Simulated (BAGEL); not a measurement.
# SiHCl3 (trichlorosilane) at HF/def2-SVPD (density fitting with cc-pvqz-jkfit)

What is the energy change on altering one bond length of SiHCl3 (trichlorosilane) at HF/def2-SVPD (density fitting with cc-pvqz-jkfit)? 

Program for the calculation: BAGEL 1.2.2.

9 further runs of the same task are left out: 5 that didn't finish, 4 set aside as unsound or not needed.

**What was measured.**

NIST CCCBDB quotes, for the gas: dipole moment 0.86 D.

The results are compared with them further down.

## 1. The molecule

SiHCl3 has 5 atoms, charge 0, and is taken as a singlet. As SMILES, `Cl[SiH](Cl)Cl`. The coordinates come from a PBE0-D4/def2-TZVP relaxation.

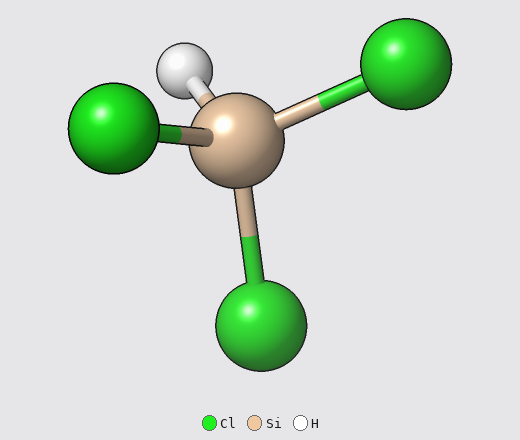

The structure, seen from a chosen angle (chlorine green, silicon light orange, hydrogen white).

## 2. The energy at HF/def2-SVPD (density fitting with cc-pvqz-jkfit)

input.json reads:

```json
{ "bagel": [

{
  "title": "molecule",
  "basis": "def2-svpd.json",
  "df_basis": "cc-pvqz-jkfit",
  "angstrom": true,
  "geometry": [
    { "atom": "Cl", "xyz": [       1.690930,      -0.571430,       0.891880 ] },
    { "atom": "Si", "xyz": [      -0.081300,      -0.012690,       0.075440 ] },
    { "atom": "Cl", "xyz": [       0.017700,       1.933700,      -0.491290 ] },
    { "atom": "Cl", "xyz": [      -0.476020,      -1.170520,      -1.544190 ] },
    { "atom": "H", "xyz": [      -1.151310,      -0.179060,       1.068150 ] }
  ]
},

{
  "title": "hf",
  "charge": 0
},

{
  "title": "print",
  "file": "orbitals.molden",
  "orbitals": true
}

]}
```

The basis set def2-SVPD is read from a file made from the Basis Set Exchange's data (not shown).

Launch:

```console
$ BAGEL_NUM_THREADS=1 BAGEL input.json > input.out
```

Standard output:

```text
* using 1 threads per process

  ===============================================================
  ===============================================================

  *** Geometry ***

  { "atom" : "Cl", "xyz" : [      3.195395,     -1.079846,      1.685409 ] },
  { "atom" : "Si", "xyz" : [     -0.153635,     -0.023981,      0.142561 ] },
  { "atom" : "Cl", "xyz" : [      0.033448,      3.654163,     -0.928404 ] },
  { "atom" : "Cl", "xyz" : [     -0.899547,     -2.211962,     -2.918096 ] },
  { "atom" : "H", "xyz" : [     -2.175661,     -0.338374,      2.018511 ] },

  Number of auxiliary basis functions:      643

  Since a DF basis is specified, we compute 2- and 3-index integrals:
    o Being stored without compression. Storage requirement is 0.066 GB

  Number of basis functions:      113
  Number of electrons      :       66

    * METHOD: MOLECULE                             0.46

  *** RHF ***

  === Nuclear Repulsion ===
   338.9908477643

      * DIIS with orbital gradients will be used.

  === RHF iteration (def2-svpd.json) ===
      0      -1667.55402152          0.00976791           0.22
      1      -1667.64054458          0.00531754           0.21
      2      -1667.66254264          0.00087555           0.20
      3      -1667.66352129          0.00018201           0.20
      4      -1667.66357140          0.00004997           0.20
      5      -1667.66357628          0.00001305           0.20
      6      -1667.66357658          0.00000319           0.20
      7      -1667.66357659          0.00000084           0.21
      8      -1667.66357659          0.00000027           0.21
      9      -1667.66357659          0.00000011           0.21
     10      -1667.66357659          0.00000002           0.21
     11      -1667.66357659          0.00000001           0.21
    * SCF iteration converged.

    * Permanent dipole moment:
           (    0.288844,     0.045003,    -0.268014) a.u.

    * METHOD: HF                                   2.79

    * METHOD: PRINT                                0.03

  ===============================================================
```

Run time: 3.6 s. Hardware: 1 thread of Arm Neoverse V1, shared host; peak memory 0.21 GiB.

## 3. The distorted shape, same level

input.json reads:

```json
{ "bagel" : [

{
  "title" : "molecule",
  "basis" : "def2-svpd.json",
  "df_basis" : "cc-pvqz-jkfit",
  "angstrom" : true,
  "geometry" : [
    { "atom" : "Cl", "xyz" : [       1.611732,      -2.128501,       1.345252 ] },
    { "atom" : "Si", "xyz" : [      -0.160498,      -1.569761,       0.528812 ] },
    { "atom" : "Cl", "xyz" : [       0.017700,       1.933700,      -0.491290 ] },
    { "atom" : "Cl", "xyz" : [      -0.555218,      -2.727591,      -1.090818 ] },
    { "atom" : "H", "xyz" : [      -1.230508,      -1.736131,       1.521522 ] }
  ]
},

{ "title" : "hf" },

{ "title" : "print", "file" : "orbitals.molden", "orbitals" : true }

]}
```

The basis set def2-SVPD is read from a file made from the Basis Set Exchange's data (not shown).

Launch:

```console
$ BAGEL_NUM_THREADS=1 BAGEL input.json > input.out
```

Standard output:

```text
* using 1 threads per process

  ===============================================================
  ===============================================================

  *** Geometry ***

  { "atom" : "Cl", "xyz" : [      3.045732,     -4.022284,      2.542158 ] },
  { "atom" : "Si", "xyz" : [     -0.303297,     -2.966418,      0.999310 ] },
  { "atom" : "Cl", "xyz" : [      0.033448,      3.654163,     -0.928404 ] },
  { "atom" : "Cl", "xyz" : [     -1.049210,     -5.154400,     -2.061347 ] },
  { "atom" : "H", "xyz" : [     -2.325323,     -3.280812,      2.875260 ] },

  Number of auxiliary basis functions:      643

  Since a DF basis is specified, we compute 2- and 3-index integrals:
    o Being stored without compression. Storage requirement is 0.066 GB

  Number of basis functions:      113
  Number of electrons      :       66

    * METHOD: MOLECULE                             0.44

  *** RHF ***

  === Nuclear Repulsion ===
   282.6761699157

      * DIIS with orbital gradients will be used.

  === RHF iteration (def2-svpd.json) ===
      0      -1667.28087102          0.01249103           0.21
      1      -1667.32732257          0.01250963           0.20
      2      -1667.49055361          0.00158134           0.20
      3      -1667.49408383          0.00048416           0.19
      4      -1667.49453857          0.00014126           0.20
      5      -1667.49458237          0.00004492           0.20
      6      -1667.49458759          0.00001634           0.20
      7      -1667.49458830          0.00000564           0.19
      8      -1667.49458840          0.00000184           0.21
      9      -1667.49458841          0.00000122           0.20
     10      -1667.49458842          0.00000057           0.20
     11      -1667.49458842          0.00000028           0.20
     12      -1667.49458842          0.00000013           0.20
     13      -1667.49458842          0.00000006           0.20
     14      -1667.49458842          0.00000002           0.19
     15      -1667.49458842          0.00000001           0.19
    * SCF iteration converged.

    * Permanent dipole moment:
           (    0.302127,     3.478201,    -1.124139) a.u.

    * METHOD: HF                                   3.52

    * METHOD: PRINT                                0.03

  ===============================================================
```

It took 4.2 s on 1 thread of Arm Neoverse V1, shared host; peak memory 0.21 GiB.

## 4. What came out

Level: HF/def2-SVPD (density fitting with cc-pvqz-jkfit).

| quantity | value |
| --- | --- |
| first shape: total energy | -1667.66358 Eh |
| first shape: dipole moment | 1.01 D |
| first shape: HOMO energy | -12.78 eV |
| first shape: LUMO energy | 2.13 eV |
| first shape: HOMO–LUMO gap | 14.92 eV |
| distorted shape: total energy | -1667.49459 Eh |
| distorted shape: dipole moment | 9.32 D |
| distorted shape: HOMO energy | -9.67 eV |
| distorted shape: LUMO energy | -2.61 eV |
| distorted shape: HOMO–LUMO gap | 7.07 eV |
| energy change with the Si2–Cl3 bond stretched from 2.030 to 3.653 Å | 4.598 eV |

**Reading.** One bond (distorted shape) is far stretched, which a spin-restricted single reference describes badly; a broken-symmetry solution may lie lower. With the Si2–Cl3 bond stretched from 2.030 to 3.653 Å the energy rises by 4.60 eV (106 kcal/mol). The first shape isn't relaxed at this level, so the change isn't measured from a minimum. A restricted reference can't describe the breaking bond well at this length. The measured dipole moment is 0.86 D (NIST CCCBDB); the computed value is 0.15 D (17 %) too high.
